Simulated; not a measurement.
**SiGeN (doublet): relaxing a cheap start**

Where does this start of SiGeN (doublet) end when it is relaxed?

Program: an electronic-structure code, Gaussian basis. Level of theory: UKS PBE0/def2-TZVP. These are calculated values, not measurements.

**1. The system as given**

3 atoms, charge 0, spin multiplicity 2.

Atoms are counted from 1 here; the program's logs count them from 0.

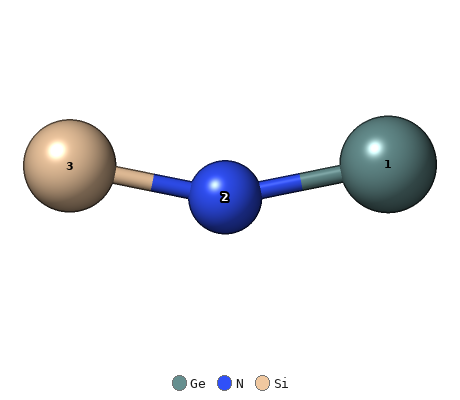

The starting geometry (germanium teal, nitrogen blue, silicon light orange); atoms are numbered from 1 in the order of the file.

The start was built by rule and, where that kept it together, relaxed with GFN2-xTB. Sticks and bond lists go by distance. No spin-orbit coupling is included. 

**2. Relaxation**

Input file in.yaml:

```yaml
crystal:
  periodic: [false, false, false]
  atoms:
    - {symbol: Ge, position_ang: [-1.748400, -0.116667, 0.000000]}
    - {symbol: N, position_ang: [0.027900, 0.233333, 0.000000]}
    - {symbol: Si, position_ang: [1.720500, -0.116667, 0.000000]}
basis:
  gaussian: {orbitals: def2-TZVP}
magnetization: {spin_polarized: true, initial_magnetization: 1}
hamiltonian: {xc: pbe0}
relax: {f_tol: 0.004, max_steps: 80}
```

Started as:

```bash
$ dft run in.yaml --threads 1 --pin off --events-out ev --progress --plain --max-ram 2176MiB
```

Log:

```text
Functional definition: PBE0
  name "PBE0"
  cite "Adamo & Barone, J. Chem. Phys. 110, 6158 (1999) doi:10.1063/1.478522"
  cite "Perdew, Burke & Ernzerhof, Phys. Rev. Lett. 77, 3865 (1996) doi:10.1103/PhysRevLett.77.3865"
  parent pbe
  parameter a = 0.25
  parameter kappa = 0.804
  parameter beta = 0.06672455060314922
  exchange = (1 - a)*pbe_x(kappa = kappa, mu = beta*pi^2/3) + a*exact_x
  correlation = pbe_c(beta = beta)
824 factors; their error is unknown
mean field evaluation 1: about -65860.0762 eV, gradient 5.4e1 eV
mean field evaluation 2: about -65768.7522 eV, gradient 1.1e2 eV
mean field evaluation 4: about -65869.3905 eV, gradient 1.9e1 eV
mean field evaluation 8: about -65872.4999 eV, gradient 2.9e-1 eV
mean field evaluation 16: about -65872.8142 eV, gradient 1.9e-3 eV
mean field evaluation 32: about -65872.7500 eV, gradient 4.6e-3 eV
mean field -65872.81421117 eV, -2420.7812720633 hartree, gradient 5.2e-6 eV, S^2 0.790099; 4 other end points of the search recorded, 0 dependent functions left out
the calculation of the forces begins
reference -65872.81423405 eV, -2420.7812729040 hartree; 27, 26 occupied and 89, 90 virtual orbitals, 824 factors
relax step   1: F+E_penalty+E_count = -65872.81421117 eV  Δ(F+E_penalty+E_count) = +0.000e0 eV  max|allowed force component| = 3.293e0 eV/Å  Δτ_max = 0.0000 Å  (144 SCF iters, accepted)
these checks for a lower state are left out or cut short: starts, cluster_reference, orbital_swaps, neighbouring_geometries, increment
824 factors; their error is unknown
mean field evaluation 64: about -65873.0268 eV, gradient 9.9e-6 eV
mean field -65873.02681592 eV, -2420.7890851438 hartree, gradient 9.9e-6 eV, S^2 0.780356; 0 other end points of the search recorded, 0 dependent functions left out
the calculation of the forces begins
reference -65873.02683867 eV, -2420.7890859797 hartree; 27, 26 occupied and 89, 90 virtual orbitals, 824 factors
relax step   2: F+E_penalty+E_count = -65873.02681592 eV  Δ(F+E_penalty+E_count) = -2.126e-1 eV  max|allowed force component| = 1.850e0 eV/Å  Δτ_max = 0.0499 Å  (57 SCF iters, accepted)
these checks for a lower state are left out or cut short: starts, cluster_reference, orbital_swaps, neighbouring_geometries, increment
824 factors; their error is unknown
mean field -65873.09411436 eV, -2420.7915583157 hartree, gradient 4.6e-6 eV, S^2 0.772285; 0 other end points of the search recorded, 0 dependent functions left out
the calculation of the forces begins
reference -65873.09413699 eV, -2420.7915591474 hartree; 27, 26 occupied and 89, 90 virtual orbitals, 824 factors
relax step   3: F+E_penalty+E_count = -65873.09411436 eV  Δ(F+E_penalty+E_count) = -6.730e-2 eV  max|allowed force component| = 4.409e-1 eV/Å  Δτ_max = 0.0487 Å  (57 SCF iters, accepted)
these checks for a lower state are left out or cut short: starts, cluster_reference, orbital_swaps, neighbouring_geometries, increment
824 factors; their error is unknown
mean field -65873.12292447 eV, -2420.7926170680 hartree, gradient 8.9e-6 eV, S^2 0.772871; 0 other end points of the search recorded, 0 dependent functions left out
the calculation of the forces begins
reference -65873.12294694 eV, -2420.7926178936 hartree; 27, 26 occupied and 89, 90 virtual orbitals, 824 factors
relax step   4: F+E_penalty+E_count = -65873.12292447 eV  Δ(F+E_penalty+E_count) = -2.881e-2 eV  max|allowed force component| = 1.553e-1 eV/Å  Δτ_max = 0.1614 Å  (59 SCF iters, accepted)
these checks for a lower state are left out or cut short: starts, cluster_reference, orbital_swaps, neighbouring_geometries, increment
824 factors; their error is unknown
mean field evaluation 96: about -65873.1238 eV, gradient 5.7e-5 eV
mean field -65873.12381533 eV, -2420.7926498065 hartree, gradient 9.7e-6 eV, S^2 0.773022; 0 other end points of the search recorded, 0 dependent functions left out
the calculation of the forces begins
reference -65873.12383779 eV, -2420.7926506319 hartree; 27, 26 occupied and 89, 90 virtual orbitals, 824 factors
relax step   5: F+E_penalty+E_count = -65873.12381533 eV  Δ(F+E_penalty+E_count) = -8.909e-4 eV  max|allowed force component| = 1.894e-2 eV/Å  Δτ_max = 0.0206 Å  (120 SCF iters, accepted)
these checks for a lower state are left out or cut short: starts, cluster_reference, orbital_swaps, neighbouring_geometries, increment
824 factors; their error is unknown
mean field -65873.12382321 eV, -2420.7926500961 hartree, gradient 8.7e-6 eV, S^2 0.773015; 0 other end points of the search recorded, 0 dependent functions left out
the calculation of the forces begins
reference -65873.12384567 eV, -2420.7926509215 hartree; 27, 26 occupied and 89, 90 virtual orbitals, 824 factors
relax step   6: F+E_penalty+E_count = -65873.12382321 eV  Δ(F+E_penalty+E_count) = -7.881e-6 eV  max|allowed force component| = 3.965e-3 eV/Å  Δτ_max = 0.0008 Å  (93 SCF iters, accepted)
824 factors; their error is unknown
mean field evaluation 128: about -65872.7452 eV, gradient 3.0e0 eV
mean field evaluation 160: about -65873.1228 eV, gradient 2.6e-1 eV
mean field -65873.12382321 eV, -2420.7926500961 hartree, gradient 3.0e-10 eV, S^2 0.773015; 3 other end points of the search recorded, 0 dependent functions left out
the calculation of the forces begins
reference -65873.12384567 eV, -2420.7926509215 hartree; 27, 26 occupied and 89, 90 virtual orbitals, 824 factors
Total energy: -65873.12384567 eV, -2420.7926509215 hartree
Atom 0 at    -1.709318    -0.007463    -0.000000 Å, force     0.002500    -0.000009     0.000000 eV/Å
Atom 1 at     0.051973     0.000183     0.000000 Å, force     0.001470     0.000049    -0.000000 eV/Å
Atom 2 at     1.657345     0.007279    -0.000000 Å, force    -0.003970    -0.000040     0.000000 eV/Å
Dipole moment:     0.018249     0.000097    -0.000000 e Å
```

Wall time 7.2 min (1 thread of AMD EPYC, shared host); peak memory 0.43 GiB.

Along the way:

```
step  energy from step 1 (eV)  largest force component (eV/Å)
   1                   0.0000                          3.2932
   2                  -0.2126                          1.8497
   3                  -0.2799                          0.4409
   4                  -0.3087                          0.1553
   5                  -0.3096                          0.0189
   6                  -0.3096                          0.0040
```

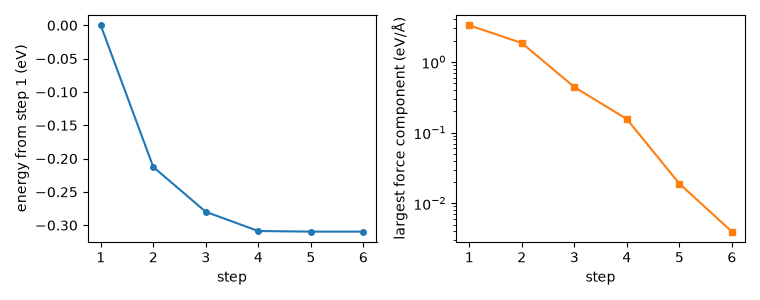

Energy and largest force along the relaxation.

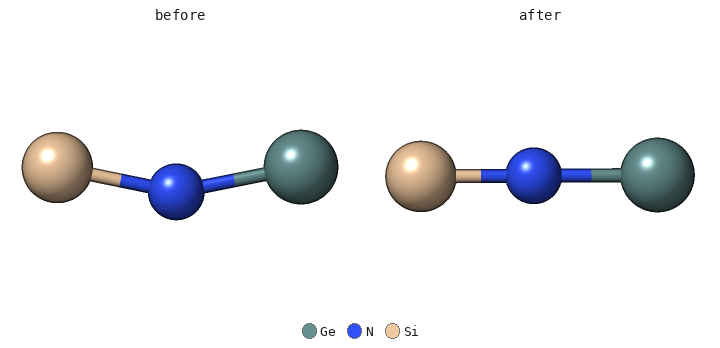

Before and after, at one scale.

Close pairs (by a distance rule), those that changed most:

```
  bond  before (Å)  after (Å)  change (Å)
N2–Si3       1.728      1.605      -0.123
Ge1–N2       1.810      1.761      -0.049
```

Mulliken charges at the end point, from the report:

```
atom  value (e)
 Ge1       0.19
  N2      -0.39
 Si3       0.20
```

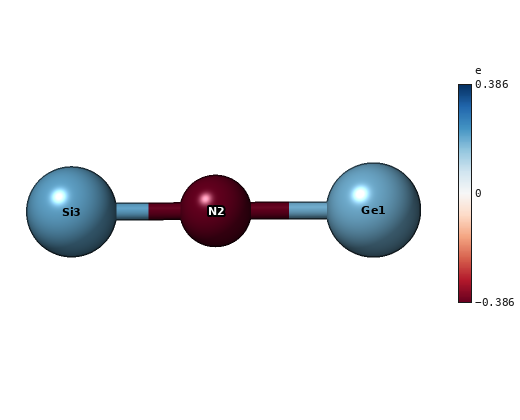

Mulliken charges at the end point, from the report, as colours on the atoms.

At the end: Bond lengths: Ge1–N2 1.761 Å, N2–Si3 1.605 Å. Angles: Ge1–N2–Si3 180.0°.

**3. Results**

```
                  quantity           value
                     steps               6
             energy gained        0.310 eV
shift from the start (rms)         0.171 Å
              total energy  -65873.1238 eV
             dipole moment          0.09 D
                      ⟨S²⟩           0.773
```

**Reading.** The bonds of the start are those of the end. N2–Si3 went from 1.728 to 1.605 Å. No vibrations were run, so this is a stationary point, not a proven minimum, and this spin need not be the ground state's.
